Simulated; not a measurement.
# The vacancy V_O in CaO (Fm-3m) at charge 0

One charge state (0) of a vacancy in CaO (Fm-3m), run in a cell of 24 host atoms with 1 O taken out.

Method: plane-wave PAW DFT, r2SCAN; relaxation and single points of a defect supercell.

## Step 1: The structure

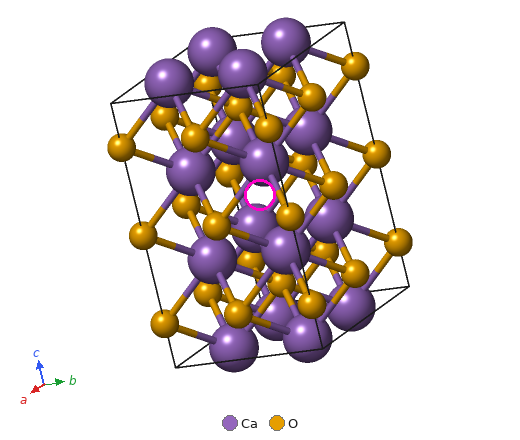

The cell as given, slightly off an axis (calcium purple, oxygen orange). A ring marks the centre wherever it is empty. Some periodic images of atoms are drawn too.

The cell holds 23 atoms: 12 Ca and 11 O. Cell: a = 6.782 Å, b = 6.782 Å, c = 10.173 Å, α = 60.0°, β = 60.0°, γ = 60.0°. It derives from CaO (space group Fm-3m). Nearest the centre at fractional (0.750, 0.250, 0.500): Ca5 at 2.40 Å, Ca20 at 2.40 Å, Ca22 at 2.40 Å, Ca9 at 2.40 Å, Ca16 at 2.40 Å, Ca3 at 2.40 Å, O10 at 3.39 Å, O14 at 3.39 Å.

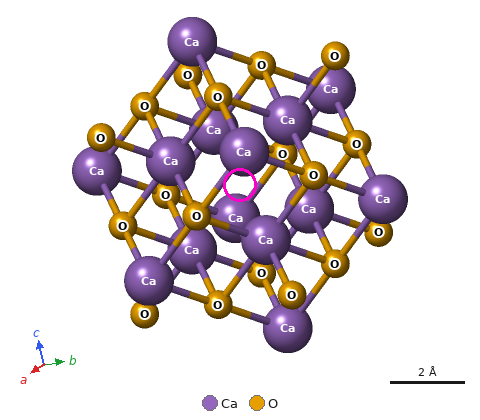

The atoms within 5 Å of the centre. A ring marks the centre wherever it is empty.

Screening for the image-charge correction: ε∞ = 3.85, ε0 = 16.67, computed on the host (DFPT, PBEsol, on the r2SCAN cell), and a cell off the functional's own equilibrium shifts the ionic part.

The cell's shortest repeat is 6.8 Å.

## Step 2: Relaxing the atoms, r2SCAN

Random displacements of about 0.05 Å break the site symmetry at the start, so that the relaxation can reach a distorted minimum if there is one. Forces are taken at one point at (¼, ¼, ¼).

q0.relax/input.yaml

```yaml
crystal:
  lattice:
    - [0.0, 4.79538477, 4.79538477]
    - [4.79538477, 0.0, 4.79538477]
    - [7.19307716, 7.19307716, 0.0]
  atoms:
    - { symbol: Ca, position: [0.0, 0.0, 0.0] }
    - { symbol: O, position: [0.25, 0.25, 0.16666667] }
    - { symbol: Ca, position: [0.0, 0.0, 0.33333333] }
    - { symbol: O, position: [0.25, 0.25, 0.5] }
    - { symbol: Ca, position: [0.0, 0.0, 0.66666667] }
    - { symbol: O, position: [0.25, 0.25, 0.83333333] }
    - { symbol: Ca, position: [0.0, 0.5, 0.0] }
    - { symbol: O, position: [0.25, 0.75, 0.16666667] }
    - { symbol: Ca, position: [0.0, 0.5, 0.33333333] }
    - { symbol: O, position: [0.25, 0.75, 0.5] }
    - { symbol: Ca, position: [0.0, 0.5, 0.66666667] }
    - { symbol: O, position: [0.25, 0.75, 0.83333333] }
    - { symbol: Ca, position: [0.5, 0.0, 0.0] }
    - { symbol: O, position: [0.75, 0.25, 0.16666667] }
    - { symbol: Ca, position: [0.5, 0.0, 0.33333333] }
    - { symbol: Ca, position: [0.5, 0.0, 0.66666667] }
    - { symbol: O, position: [0.75, 0.25, 0.83333333] }
    - { symbol: Ca, position: [0.5, 0.5, 0.0] }
    - { symbol: O, position: [0.75, 0.75, 0.16666667] }
    - { symbol: Ca, position: [0.5, 0.5, 0.33333333] }
    - { symbol: O, position: [0.75, 0.75, 0.5] }
    - { symbol: Ca, position: [0.5, 0.5, 0.66666667] }
    - { symbol: O, position: [0.75, 0.75, 0.83333333] }
  host:
    repeats: [2, 2, 3]
    atoms:
      - { symbol: Ca, position: [0.0, 0.0, 0.0] }
      - { symbol: O, position: [0.5, 0.5, 0.5] }
basis:
  ecutwfc: 500
  xc_grid: 2
hamiltonian:
  xc: r2scan
  pseudopotentials: { kind: paw, paw: { folder: soft_1 } }
kpoints:
  mp_grid: { grid: [1, 1, 1], shift: [0.25, 0.25, 0.25] }
scf:
  occupations: { method: fixed }
  max_iter: 100
output:
  forces: true
  charged_corrections:
    epsilon: 3.85
    static_epsilon: 16.67
    defect_position: [0.75, 0.25, 0.5]
relax:
  f_tol: 0.02
  max_steps: 80
  random_displacement: { amplitude: 0.05, seed: 9027 }
checkpoint:
  write: "../q0.relax.run"
  compress: false
  write_wavefunctions: true
  write_every: 100000
```

Started as:

```bash
> dft run input.yaml --threads 4 --pin off --max-ram 7536MiB --backend cpu --events-out ev --progress --plain --runs-dir out
```

Numbers of over 12 decimals in the logs are rounded to 6 here.

Log:

```text
[... repeated set-up lines and file paths are left out, and long positions are rounded to six places ...]
Engine: dft, aarch64-unknown-linux-gnu
Pseudopotentials: kind: paw
Pseudopotential: Ca, paw, valence charge 10, recommended cutoff 500 eV (meta_gga), soft_1/Ca.paw
Pseudopotential: O, paw, valence charge 6, recommended cutoff 500 eV (meta_gga), soft_1/O.paw
Functional definition: r2SCAN
  parameter k0 = 0.174
  parameter k1 = 0.065
  parameter a1 = 4.9479
  exchange = r2scan_x(k0 = k0, k1 = k1, a1 = a1)
  correlation = r2scan_c
Crystal: 23 atoms, lattice volume = 330.820 Å³
Basis set: ecut = 500 eV, 8407 PW (Γ), exchange–correlation on 100×100×150 points (8 copies of the dense FFT grid, shifted against one another)
Bands: 116, of which v1, the nominal top of the filled ones, is band 93 counted from 1 (92 counted from 0)
Symmetry: 1 space group operations
k-points: 1
Non-local potential: Ca, projectors of the file, l = 0: 3, l = 1: 2, l = 2: 2
Non-local potential: O, projectors of the file, l = 0: 2, l = 1: 2, l = 2: 1
PAW form: soft (Blöchl's): semilocal exchange-correlation on the pseudo side does not see the compensation charge
PAW frozen core: Ca, regenerated for the run's functional (the file was generated under x = pbe(κ = 0.804, μ = 0.219515), c = pbe(β = 0.066725))
PAW frozen core: O, regenerated for the run's functional (the file was generated under x = pbe(κ = 0.804, μ = 0.219515), c = pbe(β = 0.066725))
PAW one-centre angular grid: Ca, 302 points (default); XC on 160 Gauss nodes
PAW one-centre angular grid: O, 302 points (default); XC on 160 Gauss nodes
Initial density: superposition of atomic densities (chi_scale 0.1, normalization cell, long waves kept (reshape's long-wave potential 0.34 eV rms))
Initial wavefunctions: pseudopotential atomic-orbital guess
Functional: x = r2scan, c = r2scan; τ floored in thin density (d = 2e-4 eV/Å³)
SCF iter   1: F=—  HF=-28158.746442 eV  |F-HF|=—  |Δ(HF+E_count)|=         —  Δρ=9.44e-2  dr2=2.94e1  dr2_τ=5.71e-1  ethr=3.10e-3  ⟨swp⟩=5.0  Hψ=364  notcnv=0  defer=21
preconditioner: auto → Resta (q_TF=auto, 2.479 Å⁻¹)  ε∞=3.1  [insulator: Δε(μ)=2.346 eV  Ē_g=18.002 eV  n_scr=84 (ndim 8)  ℏωp=26.0 eV  f_vac=0.000  ε∞_Penn≈3.1]
SCF iter   2: F=—  HF=-28155.329855 eV  |F-HF|=—  |Δ(HF+E_count)|=    3.42e0  Δρ=4.05e-2  dr2=5.77e0  dr2_τ=9.94e-1  ethr=3.10e-3  ⟨swp⟩=4.0  Hψ=231  notcnv=0  defer=19
SCF iter   3: F=—  HF=-28154.925906 eV  |F-HF|=—  |Δ(HF+E_count)|=   4.04e-1  Δρ=1.79e-2  dr2=1.24e0  dr2_τ=6.53e-2  ethr=3.10e-3  ⟨swp⟩=2.0  Hψ=158  notcnv=0  defer=19
SCF iter   4: F=—  HF=-28155.366056 eV  |F-HF|=—  |Δ(HF+E_count)|=   4.40e-1  Δρ=4.63e-3  dr2=6.08e-2  dr2_τ=5.52e-3  ethr=6.68e-4  ⟨swp⟩=3.0  Hψ=222  notcnv=0  defer=18
SCF iter   5: F=—  HF=-28155.383534 eV  |F-HF|=—  |Δ(HF+E_count)|=   1.75e-2  Δρ=1.93e-3  dr2=9.86e-3  dr2_τ=1.20e-3  ethr=3.27e-5  ⟨swp⟩=4.0  Hψ=148  notcnv=0  defer=21
SCF iter   6: F=—  HF=-28155.382308 eV  |F-HF|=—  |Δ(HF+E_count)|=   1.23e-3  Δρ=5.96e-4  dr2=8.76e-4  dr2_τ=1.30e-4  ethr=5.30e-6  ⟨swp⟩=2.0  Hψ=163  notcnv=0  defer=21
SCF iter   7: F=—  HF=-28155.382555 eV  |F-HF|=—  |Δ(HF+E_count)|=   2.47e-4  Δρ=1.28e-4  dr2=3.89e-5  dr2_τ=5.05e-6  ethr=4.71e-7  ⟨swp⟩=2.0  Hψ=145  notcnv=0  defer=21
SCF iter   8: F=-28155.382584 eV  HF=-28155.382587 eV  |F-HF|=3.21e-6  |Δ(HF+E_count)|=   3.23e-5  Δρ=4.52e-5  dr2=5.54e-6  dr2_τ=5.86e-7  ethr=5.38e-9  ⟨swp⟩=4.0  Hψ=382  notcnv=0
SCF 1 converged in 8 iterations: F = -28155.382584 eV  dr2 = 5.54e-6
  greatest PAW one-centre occupation: 0.995 electrons in one spin orbital (limit 2), on the Ca atom at site 19 (counted from 0), in its partial waves of l = 0
relax step   1: F+E_penalty+E_count = -28155.38258399 eV  Δ(F+E_penalty+E_count) = +0.000e0 eV  max|allowed force component| = 9.058e-1 eV/Å  Δτ_max = 0.0000 Å  (8 SCF iters, dr2 threshold 1.00e-5 eV, accepted)
[... the SCF cycles and remarks between the steps are left out from here to the last step ...]
relax step   2: F+E_penalty+E_count = -28155.03420879 eV  Δ(F+E_penalty+E_count) = +3.484e-1 eV  max|allowed force component| = 1.769e0 eV/Å  Δτ_max = 0.1964 Å  (6 SCF iters, dr2 threshold 5.13e-5 eV, rejected (line search))
relax step   3: F+E_penalty+E_count = -28155.71988806 eV  Δ(F+E_penalty+E_count) = -3.373e-1 eV  max|allowed force component| = 7.224e-2 eV/Å  Δτ_max = 0.0864 Å  (8 SCF iters, accepted)
relax step   4: F+E_penalty+E_count = -28155.72110423 eV  Δ(F+E_penalty+E_count) = -1.216e-3 eV  max|allowed force component| = 5.021e-2 eV/Å  Δτ_max = 0.0157 Å  (6 SCF iters, accepted)
relax step   5: F+E_penalty+E_count = -28155.72281625 eV  Δ(F+E_penalty+E_count) = -1.712e-3 eV  max|allowed force component| = 3.548e-2 eV/Å  Δτ_max = 0.0079 Å  (6 SCF iters, accepted)
relax step   6: F+E_penalty+E_count = -28155.72315597 eV  Δ(F+E_penalty+E_count) = -3.397e-4 eV  max|allowed force component| = 1.534e-2 eV/Å  Δτ_max = 0.0054 Å  (5 SCF iters, dr2 threshold 6.08e-7 eV, accepted)
iter 1 solved again at ethr=1.21e-10 eV; its pass at ethr=3.10e-3 eV (dr2=2.25e-7 eV) is discarded
SCF iter   1: F=—  HF=-28155.723156 eV  |F-HF|=—  |Δ(HF+E_count)|=         —  Δρ=8.11e-6  dr2=2.25e-7  dr2_τ=4.08e-8  ethr=1.21e-10  ⟨swp⟩=1.0  Hψ=283  notcnv=0  defer=21
SCF iter   2: F=-28155.723156 eV  HF=-28155.723156 eV  |F-HF|=1.63e-8  |Δ(HF+E_count)|=   2.34e-9  Δρ=3.87e-6  dr2=5.19e-8  dr2_τ=5.78e-9  ethr=5.38e-11  ⟨swp⟩=2.0  Hψ=365  notcnv=0
SCF 7 converged in 2 iterations: F = -28155.723156 eV  dr2 = 5.19e-8
relax step   7: F+E_penalty+E_count = -28155.72315605 eV  Δ(F+E_penalty+E_count) = -7.627e-8 eV  max|allowed force component| = 1.542e-2 eV/Å  Δτ_max = 0.0000 Å  (2 SCF iters, accepted)
NSCF: frozen V_eff on 1 k-points
the band table was solved once a step of the walk had ended and its energy, with any forces and stress, was formed, with the checks that follow a solve (626 applications of the Hamiltonian). They found nothing against the state; [...]
iter 1 solved again at ethr=2.79e-11 eV; its pass at ethr=3.10e-3 eV (dr2=5.18e-8 eV) is discarded
SCF iter   1: F=—  HF=-28155.723156 eV  |F-HF|=—  |Δ(HF+E_count)|=         —  Δρ=3.87e-6  dr2=5.18e-8  dr2_τ=5.77e-9  ethr=2.79e-11  ⟨swp⟩=1.0  Hψ=325  notcnv=0
SCF iter   2: F=-28155.723156 eV  HF=-28155.723156 eV  |F-HF|=1.02e-8  |Δ(HF+E_count)|=   1.50e-8  Δρ=2.34e-6  dr2=1.90e-8  dr2_τ=1.37e-9  ethr=2.79e-11  ⟨swp⟩=3.0  Hψ=258  notcnv=0
SCF 8 converged in 2 iterations: F = -28155.723156 eV  dr2 = 1.90e-8
NSCF: frozen V_eff on 1 k-points
the band table was solved once a step of the walk had ended and its energy, with any forces and stress, was formed, with the checks that follow a solve (465 applications of the Hamiltonian). They found nothing against the state; [...]
SCF converged after 2 iterations
Free energy (F): -28155.723156 eV
Harris-Foulkes:  -28155.723156 eV  (|F-HF|=1.02e-8)
Internal energy: -28155.723156 eV  (E = F + TS)
E sigma→0 (E₀):  -28155.723156 eV
Fermi energy:    10.310780 eV
--- Per-component energies (eV) ---
  E_band       = -1398.649093
  E_kinetic    = 4952.647720
  E_local      = -10839.946325  (includes V_loc(G=0)·N_el)
  E_nonlocal   = 1644.940742
  E_hartree    = 3643.385304
  E_xc         = -2329.512881
  E_vxc        = -3315.506258  (∫ρ·V_xc dr)
  E_paw        = -12265.657456  (= ΣΔE_a)
  E_vpaw       = -1330.574002  (= ΣTr[D̂ρ^β])
  E_aug_tail   = 0.002938  (compensation charges beyond the density's cutoff)
  E_vtau       = 203.015471  (kinetic-family band-sum trace: ∫τ·v_τ [+ j·A + Jᵃ·Aᵃ] dr)
  E_ewald      = -12958.583860
  E_core_change = -2.999339  (= ΣΔE_core)
  E_smearing   = -0.000000  (= −TS)
  E_closure    = 0.000000  (closes the sum)
  Σ components = -28155.723156   (vs F -28155.723156, Δ=0.00e0)
--- Forces (eV/Å), atoms counted from 1 ---
  atom   1  Ca    -0.00160383    -0.00086863    -0.00090292
  atom   2  O      0.00091446    -0.00116495    -0.00103017
  atom   3  Ca     0.01030658     0.00640644    -0.00060968
  atom   4  O      0.00082429     0.00107055    -0.00046496
  atom   5  Ca    -0.00731316    -0.00547399    -0.00485393
  atom   6  O     -0.00147640    -0.00029691    -0.00078370
  atom   7  Ca    -0.00188512     0.00005340     0.00390788
  atom   8  O     -0.00397261    -0.00242189    -0.00106326
  atom   9  Ca    -0.00234034    -0.00072112     0.01058672
  atom  10  O     -0.00010208     0.00213280     0.00039544
  atom  11  Ca    -0.00488447     0.00292351    -0.00445874
  atom  12  O      0.00449321     0.00151471     0.00644801
  atom  13  Ca    -0.00010305     0.00190714    -0.00642670
  atom  14  O     -0.00556042    -0.00339869    -0.00133249
  atom  15  Ca     0.00178751     0.00248339    -0.00208743
  atom  16  Ca    -0.00405806     0.00203411    -0.01485739
  atom  17  O      0.00541685     0.00449535     0.00535710
  atom  18  Ca    -0.00415555     0.00152528    -0.00081143
  atom  19  O     -0.00240139     0.00351553    -0.00113633
  atom  20  Ca     0.00353016     0.01027852     0.00054390
  atom  21  O      0.00096982    -0.00065769     0.00203310
  atom  22  Ca    -0.01664452    -0.00340849    -0.00221370
  atom  23  O      0.00045864    -0.00284050     0.00184185
  max |Σ_I F_I| component: 2.78e-2 eV/Å
--- Band table (eV) ---
  k-point 0: bands = ["-31.8344", "-31.7842", "-31.7715", "-31.7566", [... 108 left out ...] "15.4590", "15.4859", "15.5436", "15.5545"]
--- Relaxed structure (7 steps of the walk, 6 accepted, 0 SCFs on fresh bases) ---
  F+E_penalty+E_count = -28155.72315605 eV   max|allowed force component| = 1.542e-2 eV/Å
  atoms:
    - { symbol: Ca, position: [-0.000941, 0.000120, 6.891519405742086e-5] }
    - { symbol: O, position: [0.252187, 0.248444, 0.165193] }
    - { symbol: Ca, position: [0.005384, -0.005764, 0.327862] }
    - { symbol: O, position: [0.250925, 0.248280, 0.500056] }
    - { symbol: Ca, position: [0.004926, -0.005982, 0.672177] }
    - { symbol: O, position: [0.249650, 0.248077, 0.834975] }
    - { symbol: Ca, position: [-0.000773, 0.496611, 0.002097] }
    - { symbol: O, position: [0.251256, 0.748666, 0.165726] }
    - { symbol: Ca, position: [0.004029, 0.501415, 0.330583] }
    - { symbol: O, position: [0.250822, 0.748380, 0.500043] }
    - { symbol: Ca, position: [0.003096, 0.500755, 0.664684] }
    - { symbol: O, position: [0.250453, 0.747862, 0.834470] }
    - { symbol: Ca, position: [0.502607, -3.8549551489241995e-5, -0.001973] }
    - { symbol: O, position: [0.751059, 0.248496, 0.166145] }
    - { symbol: Ca, position: [0.498696, -0.003987, 0.335381] }
    - { symbol: Ca, position: [0.497735, -0.004662, 0.669572] }
    - { symbol: O, position: [0.750643, 0.248046, 0.834032] }
    - { symbol: Ca, position: [0.502700, 0.496456, 0.000113] }
    - { symbol: O, position: [0.751069, 0.749578, 0.165161] }
    - { symbol: Ca, position: [0.496755, 0.502818, 0.327936] }
    - { symbol: O, position: [0.750897, 0.748210, 0.500097] }
    - { symbol: Ca, position: [0.496253, 0.502590, 0.672293] }
    - { symbol: O, position: [0.750712, 0.746943, 0.834996] }
```

The job ended after 23 s (4 threads of Arm Neoverse V1, shared host; peak memory 0.63 GiB; 87 s of CPU time).

Step by step:

```
step  energy less that of the first step (eV)  largest force component (eV/Å)
   1                                   0.0000                          0.9058
   2                                   0.3484                          1.7685
   3                                  -0.3373                          0.0722
   4                                  -0.3385                          0.0502
   5                                  -0.3402                          0.0355
   6                                  -0.3406                          0.0153
   7                                  -0.3406                          0.0154
```

Relaxation step 2 was tried and not accepted.

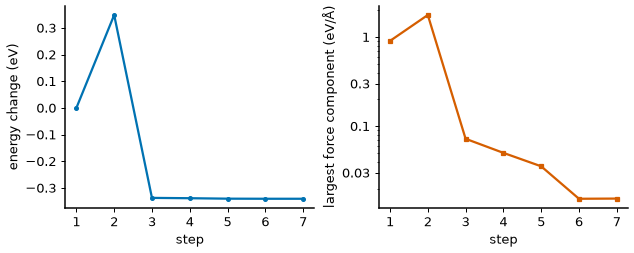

Energy and largest force along the relaxation.

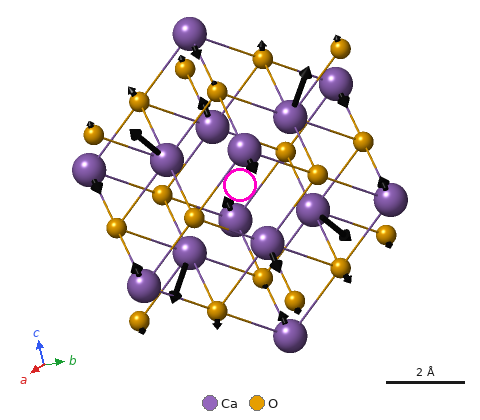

Displacements in the relaxation from the typed sites near the centre, exaggerated, the mean shift taken out; the longest in the cell stands for 0.06 Å. A ring marks the centre wherever it is empty.

The atoms that moved most (Å, from the sites as typed, ahead of the random displacement, the mean shift of all atoms taken out):

```
atom      dx      dy      dz  length
Ca22   0.060   0.018  -0.002   0.063
 Ca3  -0.059  -0.018   0.002   0.062
Ca20  -0.018  -0.059   0.002   0.062
 Ca5   0.018   0.059  -0.001   0.061
 Ca9  -0.005  -0.005   0.030   0.031
Ca16   0.006   0.005  -0.029   0.030
Ca11  -0.003  -0.004   0.022   0.023
Ca15   0.003   0.004  -0.022   0.022
```

The relaxed structure:

```xyz
23
Lattice="0.0000 4.7954 4.7954 4.7954 0.0000 4.7954 7.1931 7.1931 0.0000" Properties=species:S:1:pos:R:3 pbc="T T T"
Ca    0.0011   -0.0040   -0.0039
O     2.3796    2.3976    2.4007
Ca    2.3307    2.3842   -0.0018
O     4.7875    4.8002    2.3939
Ca    4.8063    4.8586   -0.0051
O     7.1957    7.2032    2.3868
Ca    2.3965    0.0114    2.3777
O     4.7822    2.3969    4.7950
Ca    4.7824    2.3972    2.4238
O     7.1856    4.7996    4.7916
Ca    7.1824    4.7960    2.4162
O     9.5887    7.2034    4.7873
Ca   -0.0144    2.3960    2.4100
O     2.3867    4.7967    4.7932
Ca    2.3933    4.8039    2.3723
Ca    4.7939    7.2031    2.3645
O     7.1887    9.5989    4.7891
Ca    2.3815    2.4114    4.7913
O     4.7825    4.7897    7.1962
Ca    4.7701    4.7410    4.7933
O     7.1852    7.1981    7.1888
Ca    7.2460    7.2156    4.7898
O     9.5881    9.6061    7.1818
```

The largest force component ends at 0.0154 eV/Å, within the tolerance of 0.02 eV/Å. The energy fell by 0.34 eV, counted from the randomly displaced start.

The atoms nearest to the centre after the run:

```
atom  distance (Å)
 Ca9         2.424
Ca16         2.431
Ca22         2.451
Ca20         2.452
 Ca5         2.461
 Ca3         2.465
 O21         3.382
 O10         3.383
  O4         3.390
 O17         3.394
 O19         3.397
 O14         3.398
  O6         3.400
  O2         3.406
 O23         3.410
```

[end of part 1 of 2]

[Logs are printed without paths, hosts, clocks, repeated set-up lines and the standing remarks that a program may print on its own settings, such as how far it seeks lower states.]

[Hosts, paths, dates, database ids (printed as entryN), source tags and the programs' standing remarks are cut or masked in the printed files.]

[A defect's name tells the site on which it was built; relaxed atoms can leave that site.]

[For some hosts the program warned that the k-mesh of the response run may be too coarse for force constants and the static dielectric constant; such warnings are not shown here.]
